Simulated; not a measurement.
# Relaxation around an N vacancy in Si₃N₄

An N vacancy in Si₃N₄, a crystal with space group P6₃/m: charge state +3, in a supercell of 125 atoms whose total spin moment was set to 2 μB. The atoms were relaxed with PBEsol.

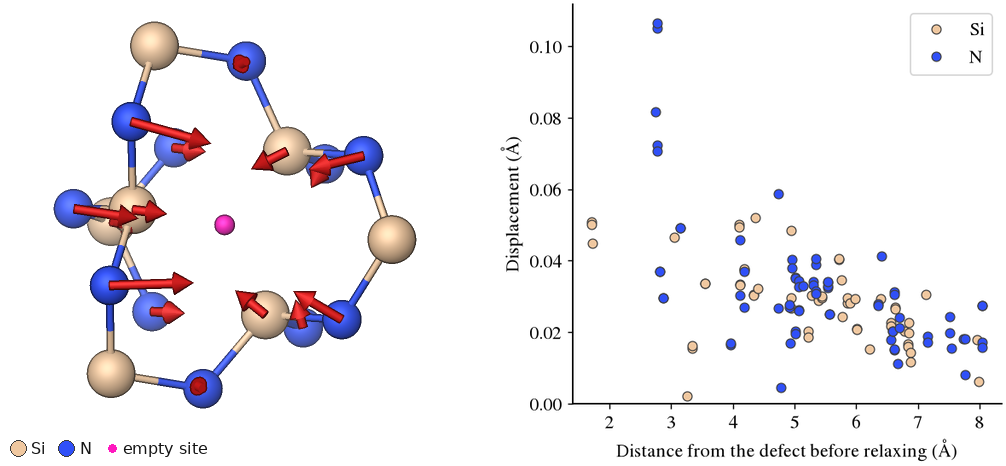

Left: the surroundings of the defect before relaxing, with arrows 14 times as long as the displacements. Right: how far each atom moves.

The nearest neighbours of the empty site are three Si. Their distance from it shrinks from 1.71 to 1.67 Å on average. The largest displacement is 0.11 Å; beyond 4.3 Å, half the shortest distance between a defect and its periodic image, no atom moves by more than 0.06 Å.

The run (relaxation of atoms, PBEsol, spin-polarised, Si54N71, 125 atoms, charge +3, k-mesh 1×1×1, cutoff 420 eV) took 6.8 min on 4 threads of Arm Neoverse V2, shared host.
